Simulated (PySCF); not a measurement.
# C₅H₁₅ClSi₂: NMR shifts at several levels of theory

Aim: compute the NMR shifts of C₅H₁₅ClSi₂ (`C[Si](C)(C)[Si](C)(C)Cl`) at several levels, and see how far they spread and what each costs.

The runs use PySCF 2.14.0, with density-fitted response routines of our own; the level of theory stands in each step. All values are computed, except where a source is named. Atoms are numbered from 0 throughout.

**What was measured.**

U. Herzog, Habilitationsschrift, TU Bergakademie Freiberg, 2002/2003 reports, for a solution: 29Si shift of Si4 against TMS 22.9 ppm; 29Si shift of Si1 against TMS -18.2 ppm.

The runs below are set against these values where they give the same quantity.

### Step 1. The starting structure

23 atoms, charge 0, multiplicity 1; geometry from: GFN2-xTB.

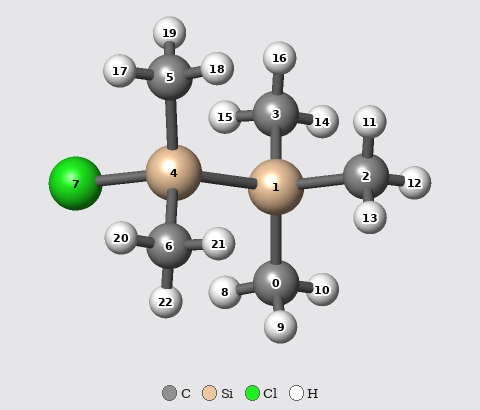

The starting geometry (carbon grey, silicon light orange, chlorine green, hydrogen white), atoms numbered.

### Step 2. Relaxing the molecule at PBE0-D3(BJ)/def2-SVP

Job settings and geometry (Å):

```
{"job": {"xc": "PBE0", "basis": "def2-SVP", "d3": "d3bj", "grid": 1, "kind": "geom"}, "charge": 0, "multiplicity": 1}
C     -1.722521     1.389550    -1.218408
Si    -0.970601    -0.004908    -0.148686
C     -1.402368     0.346173     1.680608
C     -1.804396    -1.650807    -0.650644
Si     1.358459    -0.104784    -0.404935
C      2.169516    -1.496913     0.622889
C      2.244965     1.529974     0.037277
Cl     1.857305    -0.491891    -2.365097
H     -1.480913     1.247466    -2.267697
H     -1.341272     2.363232    -0.924521
H     -2.805225     1.423061    -1.132596
H     -1.022860    -0.432890     2.334505
H     -2.476281     0.401925     1.830978
H     -0.978302     1.288159     2.014303
H     -2.885998    -1.596488    -0.561516
H     -1.573596    -1.906720    -1.680487
H     -1.466661    -2.473389    -0.026950
H      3.238186    -1.563504     0.434944
H      2.031494    -1.327779     1.686505
H      1.736341    -2.464288     0.384886
H      3.320957     1.451256    -0.096370
H      2.061264     1.807794     1.070612
H      1.898246     2.346728    -0.589354
```

Output:

```text
step   0  E = -1237.77124755  max force = 0.022849
step   1  E = -1237.77670257  max force = 0.006961
step   2  E = -1237.77727036  max force = 0.003033
step   3  E = -1237.77742011  max force = 0.000849
step   4  E = -1237.77745746  max force = 0.000917
step   5  E = -1237.77748883  max force = 0.001103
step   6  E = -1237.77749973  max force = 0.000844
step   7  E = -1237.77750926  max force = 0.000471
step   8  E = -1237.77751533  max force = 0.000355
optimisation converged
```

Run time: 2.6 min. Hardware: 1 thread, shared host.

Step by step:

```tsv
step	energy from step 0 (eV)	largest force component (eV/Å)
0	0.0000	1.1749
1	-0.1484	0.3579
2	-0.1639	0.1560
3	-0.1680	0.0437
4	-0.1690	0.0472
5	-0.1698	0.0567
6	-0.1701	0.0434
7	-0.1704	0.0242
8	-0.1706	0.0183
```

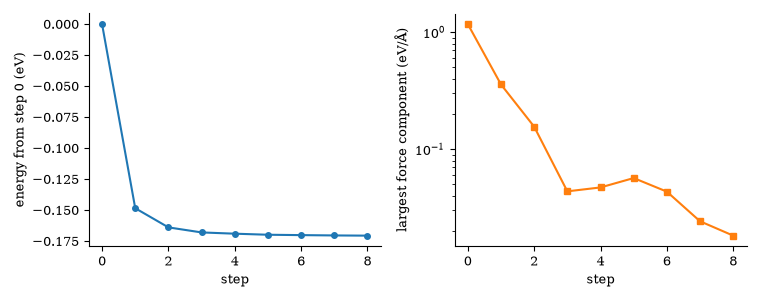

Energy and force, step by step.

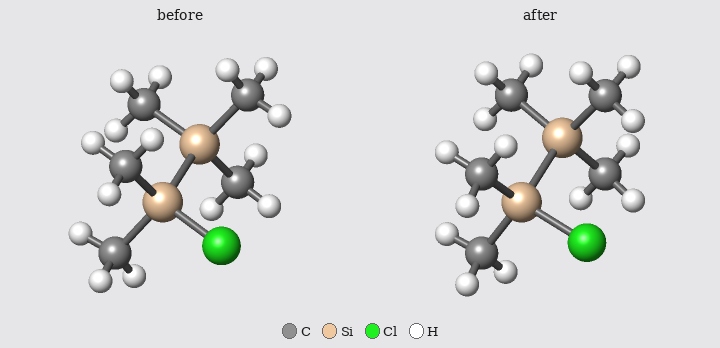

Before and after, at one scale.

Distances of close pairs at the start and the end, largest changes first:

```tsv
bond	before (Å)	after (Å)	change (Å)
Si4–Cl7	2.059	2.112	+0.053
Si4–C6	1.912	1.877	-0.035
Si4–C5	1.911	1.877	-0.034
Si1–C3	1.912	1.885	-0.027
C0–Si1	1.912	1.886	-0.026
Si1–C2	1.912	1.888	-0.024
C2–H12	1.086	1.103	+0.017
C5–H18	1.086	1.102	+0.017
```

The end geometry stands in the next job.

```tsv
at the end point	value
point group (found at 0.08 Å tolerance)	Cs
rotational constants (GHz, main isotopes)	1.343, 0.823, 0.754
dipole moment (D)	2.27
```

### Step 3. Shielding tensors: PBE0/def2-SVP

Job settings and geometry (Å):

```
{"job": {"kind": "nmr", "xc": "PBE0", "basis": "def2-SVP", "pop": true}, "charge": 0, "multiplicity": 1}
C     -1.364460     1.587699    -1.270469
Si    -0.980710     0.131895    -0.135289
C     -1.533215     0.514233     1.629061
C     -1.834830    -1.424609    -0.768655
Si     1.332980    -0.234199    -0.250334
C      1.924100    -1.750669     0.684635
C      2.371410     1.262357     0.200751
Cl     1.659007    -0.607667    -2.303791
H     -0.976252     1.390786    -2.281856
H     -0.900227     2.516282    -0.902802
H     -2.450917     1.757823    -1.344761
H     -1.291442    -0.312700     2.315197
H     -2.623941     0.671019     1.664415
H     -1.050660     1.427166     2.011901
H     -2.926083    -1.280604    -0.825917
H     -1.466716    -1.676632    -1.775257
H     -1.640847    -2.285692    -0.109918
H      2.995899    -1.929295     0.504820
H      1.774541    -1.609606     1.767676
H      1.368757    -2.648268     0.373950
H      3.439904     1.066154     0.019492
H      2.241309     1.510103     1.266851
H      2.077076     2.138785    -0.395926
```

With the program's defaults for keys left out, this is: GIAO PBE0/def2-SVP NMR shielding, non-relativistic, gas phase.

Output:

```text
coarse grid: 19608 points
cycle   1  E = -1237.5107521159  dE =  1.537e-01  |g| = 6.061e-01  |ddm| = 4.489e+00
cycle   2  E = -1237.4956119245  dE =  1.514e-02  |g| = 6.501e-01  |ddm| = 1.346e+00
cycle   3  E = -1237.6099770478  dE = -1.144e-01  |g| = 3.373e-02  |ddm| = 6.771e-01
cycle   4  E = -1237.6102812258  dE = -3.042e-04  |g| = 1.441e-02  |ddm| = 7.493e-02
cycle   5  E = -1237.6103442928  dE = -6.307e-05  |g| = 1.955e-03  |ddm| = 2.377e-02
cycle   6  E = -1237.6103452289  dE = -9.361e-07  |g| = 8.053e-04  |ddm| = 3.490e-03
final grid: 172224 points
cycle   7  E = -1237.7545193897  dE = -3.049e-05  |g| = 9.386e-03  |ddm| = 2.911e-02
cycle   8  E = -1237.7545128810  dE =  6.509e-06  |g| = 1.064e-02  |ddm| = 1.817e-02
cycle   9  E = -1237.7545427989  dE = -2.992e-05  |g| = 3.740e-04  |ddm| = 9.846e-03
cycle  10  E = -1237.7545428378  dE = -3.892e-08  |g| = 9.022e-05  |ddm| = 8.284e-04
cycle  11  E = -1237.7545428398  dE = -1.972e-09  |g| = 3.915e-05  |ddm| = 1.675e-04
cycle  12  E = -1237.7545428402  dE = -4.520e-10  |g| = 4.724e-06  |ddm| = 5.254e-05
converged SCF energy = -1237.7545428402

GIAO shielding tensors (ppm)
atom      isotropic    diamagn.    paramagn.     s11        s22        s33       span
  0 C      196.628     249.672     -53.044    194.464    196.176    199.243      4.779
  1 Si     421.931     885.164    -463.233    400.244    431.829    433.720     33.475
  2 C      196.153     249.762     -53.609    192.809    197.100    198.550      5.742
  3 C      196.730     249.625     -52.895    194.835    196.139    199.217      4.381
  4 Si     369.015     883.632    -514.617    345.001    352.348    409.697     64.697
  5 C      191.025     250.222     -59.197    182.088    192.693    198.295     16.207
  6 C      190.988     250.252     -59.265    181.993    192.607    198.363     16.370
  7 Cl     994.073    1149.743    -155.670    949.101   1013.164   1019.953     70.851
  8 H       30.877      31.909      -1.032     25.858     30.102     36.670     10.812
  9 H       31.325      32.226      -0.901     26.964     29.192     37.818     10.855
 10 H       31.281      30.131       1.150     26.873     28.339     38.631     11.758
 11 H       31.324      32.438      -1.114     26.847     29.321     37.805     10.958
 12 H       31.155      30.259       0.896     26.792     28.351     38.321     11.529
 13 H       31.334      32.409      -1.076     26.892     29.302     37.806     10.914
 14 H       31.285      30.126       1.159     26.876     28.345     38.635     11.759
 15 H       30.894      31.871      -0.977     25.912     30.049     36.720     10.808
 16 H       31.312      32.202      -0.891     26.931     29.172     37.832     10.901
 17 H       30.744      28.853       1.891     26.594     28.193     37.445     10.851
 18 H       31.257      31.952      -0.695     27.012     28.807     37.951     10.939
 19 H       30.801      31.775      -0.974     26.555     29.406     36.443      9.887
 20 H       30.747      28.855       1.892     26.604     28.198     37.440     10.836
 21 H       31.260      31.951      -0.691     27.011     28.799     37.970     10.959
 22 H       30.801      31.789      -0.988     26.556     29.446     36.403      9.847
```

It took 31 s on 1 thread, shared host.

The references, computed at this level on geometries of the same kind, shield at (ppm): 1H TMS 31.34, 13C TMS 193.7, 29Si TMS 407.2, 35Cl HCl 968. Their shielding less the atom's gives the shift. The references are single molecules in the gas phase. Atoms listed in one row are averaged.

```tsv
atoms	environment	σ (ppm)	δ (ppm)	measured
C5, C6	methyl carbon bonded to Si	191.0	2.7	–
C0, C2, C3	methyl carbon bonded to Si	196.5	-2.8	–
H17, H18, H19, H20, H21, H22	hydrogen on a methyl carbon bonded to Si	30.94	0.41	–
H8, H9, H10, H11, H12 and 4 more	hydrogen on a methyl carbon bonded to Si	31.20	0.14	–
Si4	silicon bonded to 2 C, Cl, Si	369.0	38.2	22.9
Si1	silicon bonded to 3 C, Si	421.9	-14.8	-18.2
Cl7	chlorine bonded to Si	994	-26	–
```

Sources of the measured values: solution; U. Herzog, Habilitationsschrift, TU Bergakademie Freiberg, 2002/2003, against TMS.

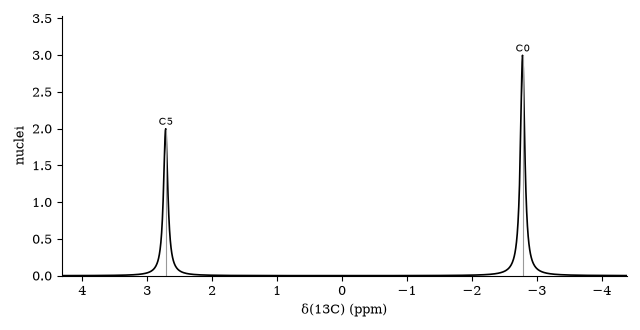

13C lines at the computed shifts, without couplings. Lines are broadened to a width of 0.08 ppm (Lorentzian).

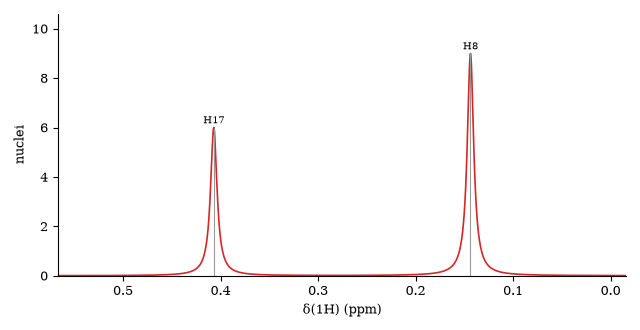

1H lines at the computed shifts, without couplings. Lines are broadened to a width of 0.01 ppm (Lorentzian).

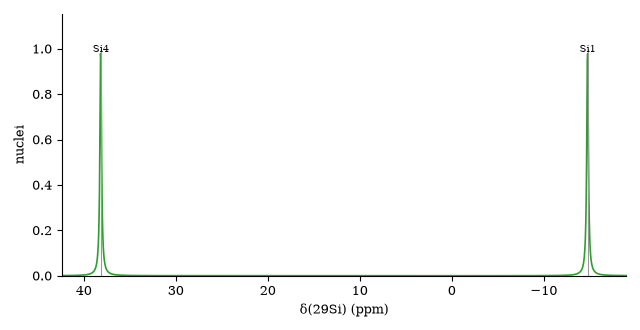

29Si lines at the computed shifts, without couplings. Lines are broadened to a width of 0.21 ppm (Lorentzian).

The run also stored atomic charges by several schemes (e):

```tsv
atoms	Mulliken	IAO	Hirshfeld	ESP fit
C0, C2, C3	-0.31	-0.69	-0.21	-0.60
Si1	0.32	0.80	0.30	0.70
Si4	0.45	0.80	0.30	0.51
C5, C6	-0.32	-0.70	-0.21	-0.70
Cl7	-0.31	-0.35	-0.16	-0.25
```

Hirshfeld charges:

C0 -0.21; Si1 0.30; C2 -0.21; C3 -0.21; Si4 0.30; C5 -0.21; C6 -0.21; Cl7 -0.16; H8 0.04; H9 0.04; H10 0.04; H11 0.04; H12 0.04; H13 0.04; H14 0.04; H15 0.04; H16 0.04; H17 0.04; H18 0.04; H19 0.04; H20 0.04; H21 0.04; H22 0.04

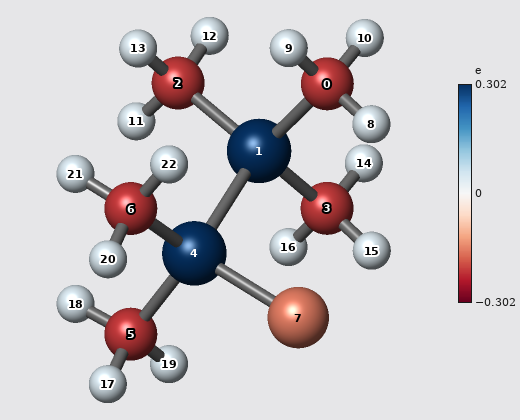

Hirshfeld charges, as colours on the atoms.

Mayer bond orders: C0–Si1 1.02, Si1–C2 1.01, Si1–C3 1.02, Si1–Si4 0.93, Si4–C5 1.02, Si4–C6 1.02, Si4–Cl7 0.99.

### Step 4. NMR shieldings: PBE0/cc-pVDZ

The job, as its differences from that of step 3:

```diff
@@ -1,2 +1,2 @@
-{"job": {"kind": "nmr", "xc": "PBE0", "basis": "def2-SVP", "pop": true}, "charge": 0, "multiplicity": 1}
+{"job": {"kind": "nmr", "xc": "PBE0", "basis": "cc-pVDZ", "pop": true}, "charge": 0, "multiplicity": 1}
 C     -1.364460     1.587699    -1.270469
```

Level: GIAO PBE0/cc-pVDZ NMR shielding, non-relativistic, gas phase.

Output:

```text
coarse grid: 19608 points
cycle   1  E = -1238.0953312137  dE =  2.807e-01  |g| = 6.243e-01  |ddm| = 8.142e+00
cycle   2  E = -1238.0795994704  dE =  1.573e-02  |g| = 6.668e-01  |ddm| = 2.494e+00
cycle   3  E = -1238.2002983166  dE = -1.207e-01  |g| = 3.525e-02  |ddm| = 1.238e+00
cycle   4  E = -1238.2006444583  dE = -3.461e-04  |g| = 1.426e-02  |ddm| = 1.143e-01
cycle   5  E = -1238.2007090011  dE = -6.454e-05  |g| = 2.106e-03  |ddm| = 3.581e-02
cycle   6  E = -1238.2007101698  dE = -1.169e-06  |g| = 7.587e-04  |ddm| = 5.899e-03
final grid: 172224 points
cycle   7  E = -1238.2241898418  dE = -2.201e-05  |g| = 1.012e-02  |ddm| = 6.307e-02
cycle   8  E = -1238.2241820998  dE =  7.742e-06  |g| = 1.152e-02  |ddm| = 3.770e-02
cycle   9  E = -1238.2242171149  dE = -3.502e-05  |g| = 3.980e-04  |ddm| = 2.028e-02
cycle  10  E = -1238.2242171627  dE = -4.787e-08  |g| = 9.313e-05  |ddm| = 1.147e-03
cycle  11  E = -1238.2242171650  dE = -2.238e-09  |g| = 3.879e-05  |ddm| = 2.526e-04
cycle  12  E = -1238.2242171654  dE = -4.447e-10  |g| = 6.494e-06  |ddm| = 9.057e-05
converged SCF energy = -1238.2242171654

GIAO shielding tensors (ppm)
atom      isotropic    diamagn.    paramagn.     s11        s22        s33       span
  0 C      199.470     247.300     -47.830    197.563    199.008    201.839      4.275
  1 Si     430.920     889.150    -458.230    411.614    438.907    442.238     30.623
  2 C      198.934     247.327     -48.392    195.919    199.853    201.031      5.113
  3 C      199.568     247.270     -47.702    197.880    199.029    201.796      3.915
  4 Si     379.540     887.368    -507.828    357.038    361.601    419.982     62.944
  5 C      193.564     247.436     -53.872    184.508    195.443    200.741     16.234
  6 C      193.533     247.452     -53.920    184.423    195.374    200.801     16.379
  7 Cl     986.194    1151.377    -165.183    941.253    996.504   1020.826     79.572
  8 H       30.813      31.543      -0.730     25.865     30.132     36.442     10.577
  9 H       31.274      31.816      -0.542     26.958     29.217     37.646     10.689
 10 H       31.236      29.676       1.560     26.940     28.242     38.526     11.586
 11 H       31.271      32.080      -0.809     26.869     29.313     37.632     10.763
 12 H       31.102      29.817       1.286     26.859     28.241     38.208     11.349
 13 H       31.281      32.046      -0.765     26.913     29.295     37.635     10.722
 14 H       31.241      29.676       1.565     26.943     28.248     38.531     11.588
 15 H       30.830      31.507      -0.677     25.919     30.075     36.496     10.577
 16 H       31.261      31.800      -0.540     26.927     29.196     37.659     10.732
 17 H       30.713      28.507       2.206     26.680     28.112     37.348     10.668
 18 H       31.197      31.552      -0.354     27.029     28.786     37.777     10.748
 19 H       30.760      31.330      -0.570     26.552     29.443     36.283      9.731
 20 H       30.717      28.509       2.208     26.691     28.116     37.343     10.652
 21 H       31.200      31.549      -0.349     27.025     28.780     37.796     10.770
 22 H       30.760      31.339      -0.579     26.553     29.482     36.245      9.692
```

It took 35 s on 1 thread, shared host.

Key values: δ C5 3.2, C0 -2.6, Si4 39.1, Si1 -12.3, H17 0.40, H8 0.14 ppm (means over like atoms).

### Step 5. Nuclear shieldings: PBE0/pcSseg-0

The job, as its differences from that of step 4:

```diff
@@ -1,2 +1,2 @@
-{"job": {"kind": "nmr", "xc": "PBE0", "basis": "cc-pVDZ", "pop": true}, "charge": 0, "multiplicity": 1}
+{"job": {"kind": "nmr", "xc": "PBE0", "basis": "pcSseg-0", "pop": true}, "charge": 0, "multiplicity": 1}
 C     -1.364460     1.587699    -1.270469
```

Level: GIAO PBE0/pcSseg-0 NMR shielding, non-relativistic, gas phase.

Output:

```text
coarse grid: 19608 points
cycle   1  E = -1236.4063248151  dE =  7.505e-02  |g| = 5.529e-01  |ddm| = 4.580e+00
cycle   2  E = -1236.3953659725  dE =  1.096e-02  |g| = 5.894e-01  |ddm| = 1.485e+00
cycle   3  E = -1236.4879519868  dE = -9.259e-02  |g| = 1.859e-02  |ddm| = 7.434e-01
cycle   4  E = -1236.4880276778  dE = -7.569e-05  |g| = 1.147e-02  |ddm| = 5.487e-02
cycle   5  E = -1236.4880631691  dE = -3.549e-05  |g| = 1.507e-03  |ddm| = 2.079e-02
cycle   6  E = -1236.4880638077  dE = -6.387e-07  |g| = 5.239e-04  |ddm| = 3.626e-03
final grid: 172224 points
cycle   7  E = -1236.5787494950  dE = -1.831e-05  |g| = 6.408e-03  |ddm| = 2.544e-02
cycle   8  E = -1236.5787463098  dE =  3.185e-06  |g| = 7.389e-03  |ddm| = 1.470e-02
cycle   9  E = -1236.5787602258  dE = -1.392e-05  |g| = 2.093e-04  |ddm| = 7.755e-03
cycle  10  E = -1236.5787602359  dE = -1.003e-08  |g| = 8.901e-05  |ddm| = 5.685e-04
cycle  11  E = -1236.5787602379  dE = -2.033e-09  |g| = 2.702e-05  |ddm| = 1.780e-04
cycle  12  E = -1236.5787602381  dE = -2.001e-10  |g| = 3.887e-06  |ddm| = 4.326e-05
converged SCF energy = -1236.5787602381

GIAO shielding tensors (ppm)
atom      isotropic    diamagn.    paramagn.     s11        s22        s33       span
  0 C      197.022     259.453     -62.431    194.955    196.698    199.413      4.458
  1 Si     374.860     879.256    -504.395    345.841    388.866    389.874     44.033
  2 C      196.563     259.211     -62.648    193.171    197.988    198.529      5.358
  3 C      197.133     259.445     -62.312    195.390    196.671    199.337      3.947
  4 Si     301.677     878.776    -577.099    254.897    283.176    366.957    112.060
  5 C      190.762     260.692     -69.930    180.046    193.228    199.013     18.967
  6 C      190.718     260.731     -70.013    179.941    193.129    199.083     19.142
  7 Cl    1038.973    1148.303    -109.330    990.156   1026.813   1099.950    109.793
  8 H       32.327      31.745       0.581     26.837     31.732     38.411     11.574
  9 H       32.817      32.139       0.678     28.088     30.751     39.612     11.523
 10 H       32.621      31.717       0.905     27.717     29.609     40.538     12.821
 11 H       32.820      32.220       0.600     27.947     30.905     39.607     11.659
 12 H       32.486      31.768       0.718     27.595     29.613     40.251     12.656
 13 H       32.829      32.229       0.600     27.985     30.891     39.610     11.624
 14 H       32.630      31.716       0.914     27.726     29.621     40.542     12.816
 15 H       32.341      31.738       0.603     26.886     31.669     38.469     11.583
 16 H       32.803      32.116       0.687     28.056     30.728     39.624     11.568
 17 H       32.167      31.464       0.703     27.609     29.546     39.347     11.739
 18 H       32.666      32.079       0.586     27.926     30.213     39.858     11.932
 19 H       32.306      31.970       0.337     27.635     30.955     38.329     10.693
 20 H       32.171      31.475       0.696     27.619     29.548     39.347     11.728
 21 H       32.667      32.086       0.581     27.929     30.199     39.873     11.944
 22 H       32.305      31.990       0.316     27.634     30.995     38.288     10.654
```

Run time: 16 s. Hardware: 1 thread, shared host.

Key values: δ C5 2.8, C0 -3.4, Si4 46.8, Si1 -26.3, H17 0.45, H8 0.20 ppm (means over like atoms).

### Step 6. Comparing the runs: NMR shifts

Shifts (ppm), means over like atoms, with basis size and wall time:

```tsv
run	C5	C0	H17	H8	Si4	Si1	Cl7	functions	time
PBE0/def2-SVP	2.7	-2.8	0.41	0.14	38.2	-14.8	-26	199	31 s
PBE0/cc-pVDZ	3.2	-2.6	0.40	0.14	39.1	-12.3	-26	199	35 s
PBE0/pcSseg-0	2.8	-3.4	0.45	0.20	46.8	-26.3	-87	114	16 s
measured	–	–	–	–	22.9	-18.2	–	–	–
```

Measured: solution; U. Herzog, Habilitationsschrift, TU Bergakademie Freiberg, 2002/2003.

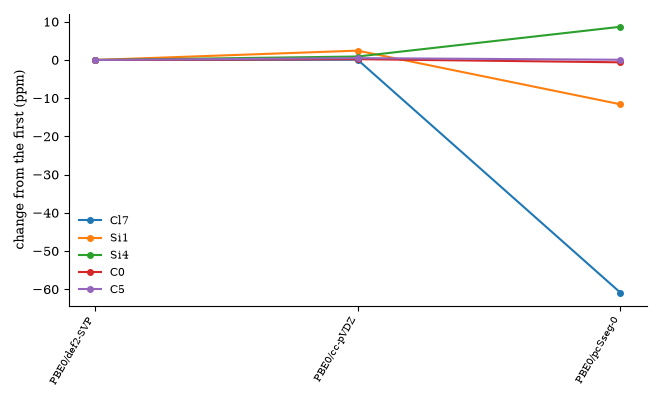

How five of the tabulated atoms move from run to run.

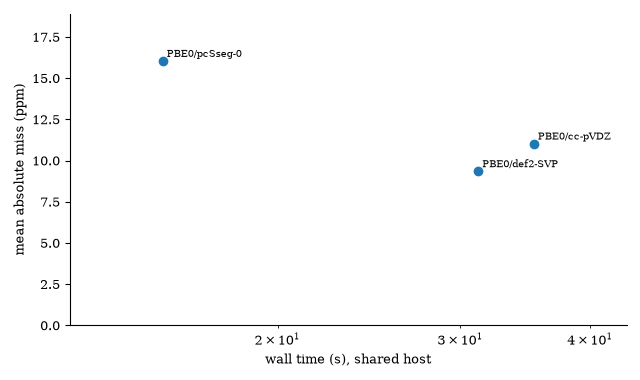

Cost against miss for the 2 measured 29Si shifts.

### Step 7. What came out

```
                                                               quantity                                     value
                                                            point group                                        Cs
                                   rotational constants (main isotopes)                      1.34, 0.82, 0.75 GHz
13C shifts against TMS (PBE0/def2-SVP, means over atoms taken as alike)                             2.7, -2.8 ppm
 1H shifts against TMS (PBE0/def2-SVP, means over atoms taken as alike)                            0.41, 0.14 ppm
                                29Si shifts against TMS (PBE0/def2-SVP)                           38.2, -14.8 ppm
                                35Cl shifts against HCl (PBE0/def2-SVP)                                   -26 ppm
                               measured, and computed on the same scale  Si4 δ 22.9, 38.2; Si1 δ -18.2, -14.8 ppm
                                              range of the shift of Cl7                            -87 to -26 ppm
```

In words: Single values in the summary come from the first run of each kind that ended normally (PBE0/def2-SVP), which need not be the best level. The optimisation took 8 steps and gained 0.171 eV; among the close pairs (by a distance rule), Si4–Cl7 changed most, from 2.059 to 2.112 Å. No frequency check was run at this level, so the end point may be a saddle. At PBE0/def2-SVP: The largest span, 71 ppm, is at Cl7, where the paramagnetic term is -156 ppm. Against the measured 29Si shifts the unscaled results are off by 9.3 ppm on average (signed mean +9.3, 2 signals). Vibration, temperature and solvent are missing from the calculation, and it holds one conformer, so part of the miss against the measured shifts is not the functional's. Across the 3 runs the shift of Cl7 moves most, between -87 (PBE0/pcSseg-0) and -26 ppm (PBE0/cc-pVDZ). For the 2 measured 29Si shifts, PBE0/def2-SVP misses least (9.3 ppm, 31 s) and PBE0/pcSseg-0 most (16.0 ppm, 16 s). One molecule ranks no method: errors cancel, and vibration and temperature are missing from all runs.
